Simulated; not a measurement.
Si₃H₄: geometry relaxation

- system: Si₃H₄
- method: RKS PBE0-D4/def2-TZVP

Figures and captions count atoms from 1; the log counts them from 0 in places.

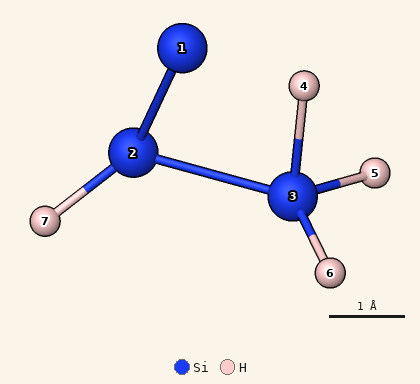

Figure 1. The structure as given in the input (ball-and-stick view, seen at a tilt; atoms are numbered from 1 in the order of the input).

Input:
```yaml
crystal:
  periodic: [false, false, false]
  atoms:
    - {symbol: Si, position_ang: [-2.037876, -0.721237, -0.825308]}
    - {symbol: Si, position_ang: [-1.335838, -0.138982, 1.218561]}
    - {symbol: Si, position_ang: [0.336785, 0.450146, -0.171917]}
    - {symbol: H, position_ang: [-0.385757, -0.531497, -1.337407]}
    - {symbol: H, position_ang: [1.624263, -0.330726, -0.175491]}
    - {symbol: H, position_ang: [0.559219, 1.767110, -0.870761]}
    - {symbol: H, position_ang: [-1.956133, 0.706046, 2.288399]}
basis:
  gaussian: {orbitals: def2-TZVP}
hamiltonian: {xc: pbe0, dispersion: d4}
relax: {f_tol: 0.005, max_steps: 200}
```

Machine: 2 threads of Arm Neoverse V1, 23 GiB of memory available, shared host.

Run as:
```bash
dft run in.yaml --threads 2 --pin off --events-out ev --progress --plain --max-ram 4352MiB
```

Log:
```
Functional definition: PBE0
  name "PBE0"
  cite "Adamo & Barone, J. Chem. Phys. 110, 6158 (1999) doi:10.1063/1.478522"
  cite "Perdew, Burke & Ernzerhof, Phys. Rev. Lett. 77, 3865 (1996) doi:10.1103/PhysRevLett.77.3865"
  parent pbe
  parameter a = 0.25
  parameter kappa = 0.804
  parameter beta = 0.06672455060314922
  exchange = (1 - a)*pbe_x(kappa = kappa, mu = beta*pi^2/3) + a*exact_x
  correlation = pbe_c(beta = beta)
980 factors; their error is unknown
mean field evaluation 1: about -23684.6797 eV, gradient 1.7e1 eV
mean field evaluation 2: about -23684.2763 eV, gradient 2.1e1 eV
mean field evaluation 4: about -23685.8544 eV, gradient 2.5e0 eV
mean field evaluation 8: about -23685.8825 eV, gradient 2.9e-2 eV
mean field evaluation 16: about -23685.9816 eV, gradient 4.4e-5 eV
mean field -23685.98158892 eV, -870.4437684578 hartree, gradient 4.3e-5 eV, S^2 0.000000; 0 other end points of the search recorded, 0 dependent functions left out
the calculation of the forces begins
reference -23685.98162009 eV, -870.4437696035 hartree; 23, 23 occupied and 112, 112 virtual orbitals, 980 factors
relax step   1: F+E_penalty+E_count = -23686.16000192 eV  Δ(F+E_penalty+E_count) = +0.000e0 eV  max|allowed force component| = 2.905e-1 eV/Å  Δτ_max = 0.0000 Å  (28 SCF iters, accepted)
these checks for a lower state are left out or cut short: starts, cluster_reference, orbital_swaps, neighbouring_geometries, increment
980 factors; their error is unknown
mean field -23686.00232442 eV, -870.4445304735 hartree, gradient 2.3e-5 eV, S^2 0.000000; 0 other end points of the search recorded, 0 dependent functions left out
[... from here on the field's lines of each further geometry are left out, up to the last ...]
relax step   2: F+E_penalty+E_count = -23686.18095175 eV  Δ(F+E_penalty+E_count) = -2.095e-2 eV  max|allowed force component| = 9.901e-2 eV/Å  Δτ_max = 0.0247 Å  (31 SCF iters, accepted)
relax step   3: F+E_penalty+E_count = -23686.18341311 eV  Δ(F+E_penalty+E_count) = -2.461e-3 eV  max|allowed force component| = 3.881e-2 eV/Å  Δτ_max = 0.0173 Å  (30 SCF iters, accepted)
relax step   4: F+E_penalty+E_count = -23686.18483655 eV  Δ(F+E_penalty+E_count) = -1.423e-3 eV  max|allowed force component| = 3.819e-2 eV/Å  Δτ_max = 0.0176 Å  (31 SCF iters, accepted)
relax step   5: F+E_penalty+E_count = -23686.18889941 eV  Δ(F+E_penalty+E_count) = -4.063e-3 eV  max|allowed force component| = 9.724e-2 eV/Å  Δτ_max = 0.0815 Å  (32 SCF iters, accepted)
relax step   6: F+E_penalty+E_count = -23686.19142262 eV  Δ(F+E_penalty+E_count) = -2.523e-3 eV  max|allowed force component| = 1.420e-1 eV/Å  Δτ_max = 0.0600 Å  (31 SCF iters, accepted)
relax step   7: F+E_penalty+E_count = -23686.19188470 eV  Δ(F+E_penalty+E_count) = -4.621e-4 eV  max|allowed force component| = 1.951e-1 eV/Å  Δτ_max = 0.0492 Å  (30 SCF iters, accepted)
relax step   8: F+E_penalty+E_count = -23686.19294113 eV  Δ(F+E_penalty+E_count) = -1.056e-3 eV  max|allowed force component| = 5.067e-2 eV/Å  Δτ_max = 0.0259 Å  (30 SCF iters, accepted)
relax step   9: F+E_penalty+E_count = -23686.19385332 eV  Δ(F+E_penalty+E_count) = -9.122e-4 eV  max|allowed force component| = 2.847e-2 eV/Å  Δτ_max = 0.0508 Å  (30 SCF iters, accepted)
relax step  10: F+E_penalty+E_count = -23686.19436277 eV  Δ(F+E_penalty+E_count) = -5.095e-4 eV  max|allowed force component| = 4.313e-2 eV/Å  Δτ_max = 0.0302 Å  (30 SCF iters, accepted)
relax step  11: F+E_penalty+E_count = -23686.19437314 eV  Δ(F+E_penalty+E_count) = -1.037e-5 eV  max|allowed force component| = 7.970e-2 eV/Å  Δτ_max = 0.0529 Å  (30 SCF iters, accepted)
relax step  12: F+E_penalty+E_count = -23686.19463652 eV  Δ(F+E_penalty+E_count) = -2.634e-4 eV  max|allowed force component| = 2.934e-2 eV/Å  Δτ_max = 0.0312 Å  (30 SCF iters, accepted)
relax step  13: F+E_penalty+E_count = -23686.19475738 eV  Δ(F+E_penalty+E_count) = -1.209e-4 eV  max|allowed force component| = 6.635e-3 eV/Å  Δτ_max = 0.0153 Å  (30 SCF iters, accepted)
relax step  14: F+E_penalty+E_count = -23686.19479792 eV  Δ(F+E_penalty+E_count) = -4.054e-5 eV  max|allowed force component| = 4.713e-3 eV/Å  Δτ_max = 0.0174 Å  (30 SCF iters, accepted)
relax step  15: F+E_penalty+E_count = -23686.19480021 eV  Δ(F+E_penalty+E_count) = -2.287e-6 eV  max|allowed force component| = 7.839e-3 eV/Å  Δτ_max = 0.0093 Å  (31 SCF iters, accepted)
the calculation of the forces begins
reference -23686.01702851 eV, -870.4450708388 hartree; 23, 23 occupied and 112, 112 virtual orbitals, 980 factors
relax step  16: F+E_penalty+E_count = -23686.19480852 eV  Δ(F+E_penalty+E_count) = -8.310e-6 eV  max|allowed force component| = 2.077e-3 eV/Å  Δτ_max = 0.0023 Å  (24 SCF iters, accepted)
980 factors; their error is unknown
mean field evaluation 128: about -23685.9157 eV, gradient 4.2e-1 eV
```

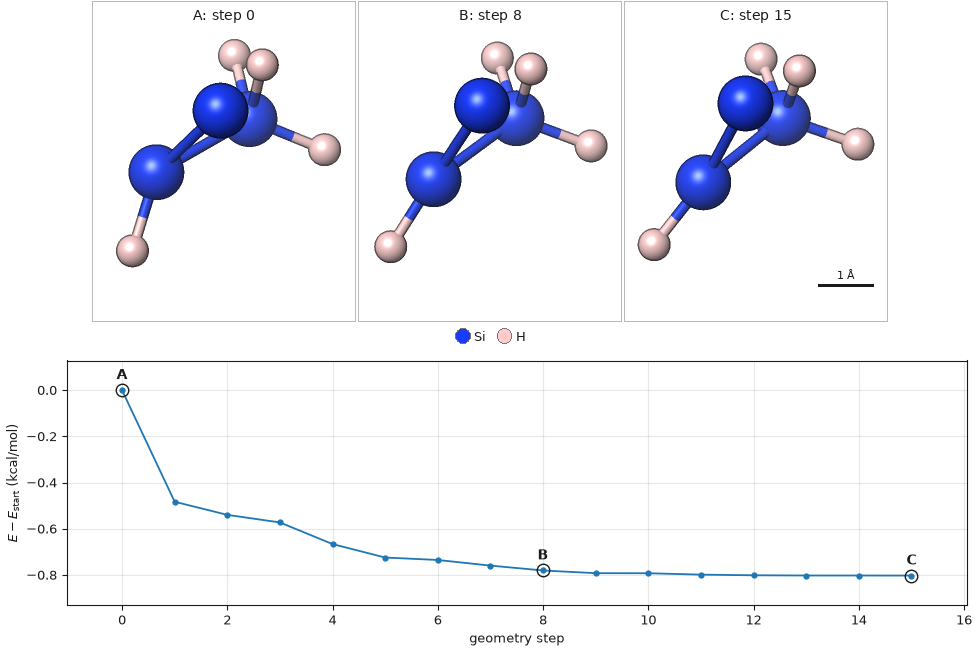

Figure 2. Frames of the relaxation (ball-and-stick view, seen at a tilt) above the curves, on which the letters mark them (the first geometry is step 0 here and step 1 in the log).

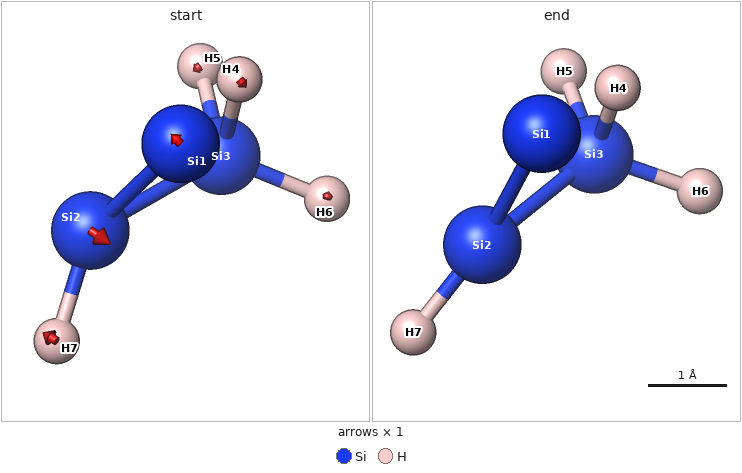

Figure 3. Before (left) and after (right) the relaxation, at one scale (ball-and-stick view, seen at a tilt). The red arrows give the displacements, at true length. After 15 geometry steps the energy has fallen by 0.80 kcal/mol. The largest force component goes from 0.29 to 0.0021 eV/Å. The largest move after the best rigid fit is that of Si2, 0.35 Å. Largest moves by element: Si 0.35 Å, H 0.24 Å. Among the contacts that change: Si3–H4 1.686 → 1.614 Å, Si1–Si2 2.238 → 2.183 Å, Si2–Si3 2.253 → 2.230 Å, Si2–H7 1.498 → 1.476 Å. Among the angles that change: Si1–Si2–H7 132.0° → 148.8°, H4–Si3–H5 93.6° → 101.1°, Si3–Si2–H7 126.9° → 133.2°. (Atoms are counted from 1 in the order of the input.)

```
mean field -23686.01699730 eV, -870.4450696919 hartree, gradient 2.3e-5 eV, S^2 0.000000; 1 other end points of the search recorded, 0 dependent functions left out
the calculation of the forces begins
reference -23686.01702851 eV, -870.4450708388 hartree; 23, 23 occupied and 112, 112 virtual orbitals, 980 factors
Total energy: -23686.19483973 eV, -870.4516052805 hartree
Atom 0 at    -2.020095    -0.901853    -0.796545 Å, force     0.001087    -0.000345    -0.002077 eV/Å
Atom 1 at    -1.478423     0.129787     1.050056 Å, force     0.001838     0.001923     0.001604 eV/Å
Atom 2 at     0.336750     0.447361    -0.205975 Å, force    -0.001411    -0.000499     0.001225 eV/Å
Atom 3 at    -0.419851    -0.391892    -1.358401 Å, force    -0.001222    -0.000993    -0.000388 eV/Å
Atom 4 at     1.592292    -0.335359    -0.059638 Å, force    -0.000257     0.000285    -0.000157 eV/Å
Atom 5 at     0.635838     1.714124    -0.924525 Å, force    -0.000261    -0.000151     0.000520 eV/Å
Atom 6 at    -1.841847     0.538692     2.421103 Å, force     0.000225    -0.000221    -0.000727 eV/Å
Dipole moment:     0.112784     0.115461     0.148816 e Å
```

Trajectory as extended XYZ (Å, eV, eV/Å), 16 frames, from step=1 to step=16:
```
7
Properties=species:S:1:pos:R:3:forces:R:3 step=1 energy=-23686.16000
Si   -2.0379   -0.7212   -0.8253    0.2298   0.1327   0.2905
Si   -1.3358   -0.1390    1.2186   -0.0210   0.1589  -0.2881
Si    0.3368    0.4501   -0.1719   -0.0228  -0.1030  -0.1555
H    -0.3858   -0.5315   -1.3374    0.0004   0.0839   0.1989
H     1.6243   -0.3307   -0.1755   -0.2738   0.1932  -0.0088
H     0.5592    1.7671   -0.8708   -0.0281  -0.2887   0.1603
H    -1.9561    0.7060    2.2884    0.1156  -0.1771  -0.1973
7
Properties=species:S:1:pos:R:3:forces:R:3 step=2 energy=-23686.18095
Si   -2.0304   -0.7074   -0.8186    0.0595   0.0194   0.0636
Si   -1.3313   -0.1328    1.2047   -0.0251   0.0990  -0.0580
Si    0.3295    0.4477   -0.1751    0.0186  -0.0498  -0.0559
H    -0.3843   -0.5367   -1.3133    0.0025   0.0297   0.0385
H     1.6097   -0.3167   -0.1817   -0.0648   0.0379   0.0106
H     0.5599    1.7521   -0.8631   -0.0256  -0.0635   0.0392
H    -1.9484    0.6945    2.2732    0.0349  -0.0727  -0.0379
7
Properties=species:S:1:pos:R:3:forces:R:3 step=3 energy=-23686.18341
Si   -2.0242   -0.7009   -0.8181   -0.0265  -0.0287   0.0112
Si   -1.3320   -0.1170    1.1976   -0.0225   0.0236  -0.0388
Si    0.3296    0.4437   -0.1803    0.0061  -0.0052   0.0024
H    -0.3810   -0.5369   -1.3121    0.0053   0.0180   0.0154
H     1.6066   -0.3161   -0.1757    0.0126  -0.0029   0.0029
H     0.5525    1.7447   -0.8659    0.0130   0.0100  -0.0059
H    -1.9468    0.6833    2.2806    0.0120  -0.0148   0.0128
7
Properties=species:S:1:pos:R:3:forces:R:3 step=4 energy=-23686.18484
Si   -2.0295   -0.7088   -0.8201   -0.0237  -0.0289   0.0034
Si   -1.3379   -0.1053    1.1858   -0.0382   0.0214  -0.0081
Si    0.3311    0.4460   -0.1834   -0.0047  -0.0123   0.0097
H    -0.3852   -0.5333   -1.3059    0.0254   0.0120  -0.0181
H     1.6071   -0.3130   -0.1683    0.0296  -0.0205  -0.0018
H     0.5606    1.7429   -0.8715    0.0064   0.0309  -0.0156
H    -1.9414    0.6724    2.2895    0.0052  -0.0025   0.0305
7
Properties=species:S:1:pos:R:3:forces:R:3 step=5 energy=-23686.18890
Si   -2.0365   -0.7589   -0.8256   -0.0245  -0.0073   0.0276
Si   -1.3738   -0.0451    1.1442   -0.0972   0.0368   0.0826
Si    0.3336    0.4504   -0.1939    0.0006  -0.0142   0.0194
H    -0.3915   -0.5105   -1.3049    0.0418   0.0143  -0.0448
H     1.6050   -0.3122   -0.1498    0.0498  -0.0475   0.0140
H     0.5907    1.7389   -0.8842   -0.0194   0.0559  -0.0351
H    -1.9228    0.6383    2.3404    0.0489  -0.0381  -0.0637
7
Properties=species:S:1:pos:R:3:forces:R:3 step=6 energy=-23686.19142
Si   -2.0414   -0.8088   -0.8216    0.0390   0.0087  -0.0216
Si   -1.4103   -0.0069    1.1158   -0.0668   0.0928   0.1420
Si    0.3362    0.4463   -0.1929    0.0046  -0.0217  -0.0667
H    -0.3879   -0.4605   -1.3305   -0.0379  -0.0244   0.0246
H     1.6056   -0.3238   -0.1185    0.0085   0.0052   0.0160
H     0.5945    1.7300   -0.8971    0.0023   0.0180   0.0172
H    -1.8920    0.6245    2.3709    0.0502  -0.0785  -0.1115
7
Properties=species:S:1:pos:R:3:forces:R:3 step=7 energy=-23686.19189
Si   -2.0500   -0.8246   -0.8261    0.0449   0.0065   0.0201
Si   -1.4303    0.0304    1.0907   -0.0809   0.0907   0.1951
Si    0.3362    0.4466   -0.2056    0.0076  -0.0242   0.0130
H    -0.3926   -0.4606   -1.3294   -0.0161   0.0070  -0.0221
H     1.6071   -0.3184   -0.0935   -0.0126   0.0025  -0.0093
H     0.6060    1.7304   -0.9053   -0.0026   0.0009  -0.0020
H    -1.8717    0.5971    2.3953    0.0598  -0.0834  -0.1948
7
Properties=species:S:1:pos:R:3:forces:R:3 step=8 energy=-23686.19294
Si   -2.0444   -0.8125   -0.8232    0.0041  -0.0006   0.0229
Si   -1.4184    0.0136    1.1065   -0.0177   0.0255   0.0060
Si    0.3346    0.4440   -0.2053    0.0064  -0.0018   0.0327
H    -0.3936   -0.4681   -1.3328    0.0094   0.0139   0.0097
H     1.6075   -0.3191   -0.1019   -0.0185   0.0031  -0.0166
H     0.5999    1.7338   -0.8974   -0.0043  -0.0134  -0.0040
H    -1.8810    0.6092    2.3802    0.0206  -0.0266  -0.0507
7
Properties=species:S:1:pos:R:3:forces:R:3 step=9 energy=-23686.19385
Si   -2.0321   -0.8439   -0.8147   -0.0274  -0.0170  -0.0179
Si   -1.4406    0.0547    1.0864    0.0087   0.0090   0.0266
Si    0.3385    0.4457   -0.1981   -0.0042   0.0121  -0.0285
H    -0.4019   -0.4426   -1.3340    0.0148   0.0100  -0.0021
H     1.6044   -0.3278   -0.1032    0.0005  -0.0038   0.0206
H     0.6101    1.7267   -0.9035    0.0019  -0.0053   0.0020
H    -1.8738    0.5880    2.3933    0.0057  -0.0051  -0.0008
7
Properties=species:S:1:pos:R:3:forces:R:3 step=10 energy=-23686.19436
Si   -2.0317   -0.8645   -0.8100   -0.0072  -0.0023   0.0084
Si   -1.4524    0.0793    1.0735   -0.0090  -0.0026  -0.0108
Si    0.3366    0.4456   -0.2061   -0.0026   0.0126   0.0431
H    -0.4044   -0.4219   -1.3427   -0.0168  -0.0223  -0.0352
H     1.5973   -0.3297   -0.0808    0.0232  -0.0085   0.0023
H     0.6182    1.7214   -0.9125    0.0098   0.0229  -0.0125
H    -1.8590    0.5706    2.4047    0.0025   0.0001   0.0048
7
Properties=species:S:1:pos:R:3:forces:R:3 step=11 energy=-23686.19437
Si   -2.0252   -0.8995   -0.8013    0.0279   0.0209   0.0174
Si   -1.4763    0.1209    1.0512   -0.0261   0.0187   0.0745
Si    0.3372    0.4471   -0.2060   -0.0110   0.0020   0.0115
H    -0.4138   -0.3952   -1.3535   -0.0280  -0.0218  -0.0287
H     1.5927   -0.3352   -0.0651    0.0142  -0.0029   0.0085
H     0.6328    1.7161   -0.9207    0.0050   0.0102  -0.0036
H    -1.8428    0.5467    2.4215    0.0180  -0.0271  -0.0797
7
Properties=species:S:1:pos:R:3:forces:R:3 step=12 energy=-23686.19464
Si   -2.0293   -0.8791   -0.8055    0.0083   0.0076   0.0123
Si   -1.4625    0.0969    1.0656   -0.0085   0.0035   0.0032
Si    0.3367    0.4463   -0.2058   -0.0002   0.0016   0.0006
H    -0.4097   -0.4123   -1.3517   -0.0078   0.0005   0.0093
H     1.5972   -0.3310   -0.0733   -0.0013  -0.0006   0.0021
H     0.6263    1.7198   -0.9165   -0.0023  -0.0018   0.0018
H    -1.8539    0.5603    2.4133    0.0118  -0.0109  -0.0293
7
Properties=species:S:1:pos:R:3:forces:R:3 step=13 energy=-23686.19476
Si   -2.0266   -0.8867   -0.8030    0.0012  -0.0026  -0.0028
Si   -1.4692    0.1088    1.0588    0.0066   0.0042   0.0012
Si    0.3369    0.4472   -0.2051   -0.0048  -0.0034  -0.0010
H    -0.4138   -0.4059   -1.3519   -0.0003   0.0020  -0.0024
H     1.5955   -0.3322   -0.0680    0.0004  -0.0011   0.0017
H     0.6293    1.7178   -0.9195   -0.0005   0.0006   0.0002
H    -1.8474    0.5519    2.4149   -0.0026   0.0003   0.0031
7
Properties=species:S:1:pos:R:3:forces:R:3 step=14 energy=-23686.19480
Si   -2.0216   -0.8989   -0.7982   -0.0001  -0.0004  -0.0040
Si   -1.4762    0.1234    1.0523    0.0047   0.0046   0.0040
Si    0.3367    0.4468   -0.2060   -0.0040  -0.0001   0.0035
H    -0.4180   -0.3951   -1.3573   -0.0020  -0.0022  -0.0008
H     1.5929   -0.3351   -0.0625    0.0010   0.0003   0.0009
H     0.6337    1.7157   -0.9214    0.0008   0.0004  -0.0021
H    -1.8429    0.5439    2.4191   -0.0005  -0.0026  -0.0015
7
Properties=species:S:1:pos:R:3:forces:R:3 step=15 energy=-23686.19480
Si   -2.0202   -0.9017   -0.7967    0.0021  -0.0015  -0.0016
Si   -1.4795    0.1316    1.0493    0.0020   0.0020   0.0058
Si    0.3365    0.4474   -0.2063   -0.0007  -0.0005   0.0024
H    -0.4192   -0.3922   -1.3588   -0.0043   0.0010   0.0006
H     1.5920   -0.3350   -0.0583   -0.0003   0.0001  -0.0006
H     0.6359    1.7137   -0.9255   -0.0001  -0.0005   0.0012
H    -1.8409    0.5371    2.4223    0.0012  -0.0006  -0.0078
7
Properties=species:S:1:pos:R:3:forces:R:3 step=16 energy=-23686.19481
Si   -2.0201   -0.9019   -0.7965    0.0011  -0.0003  -0.0021
Si   -1.4784    0.1298    1.0501    0.0018   0.0019   0.0016
Si    0.3367    0.4474   -0.2060   -0.0014  -0.0005   0.0012
H    -0.4199   -0.3919   -1.3584   -0.0012  -0.0010  -0.0004
H     1.5923   -0.3354   -0.0596   -0.0003   0.0003  -0.0002
H     0.6358    1.7141   -0.9245   -0.0003  -0.0002   0.0005
H    -1.8418    0.5387    2.4211    0.0002  -0.0002  -0.0007
```

Key numbers:

| quantity | value |
| --- | --- |
| outcome | converged |
| total energy | −23686.1948 eV |
| mean-field energy | −23686.0170 eV |
| dispersion energy | −0.1778 eV |
| SCF solution under orbital rotations | stable |
| largest force (length of the vector) at the end | 0.003 eV/Å |
| dipole moment | 1.05 D |
| wall time | 49 s (CPU time 95 s) |
| peak memory | 0.28 GiB |
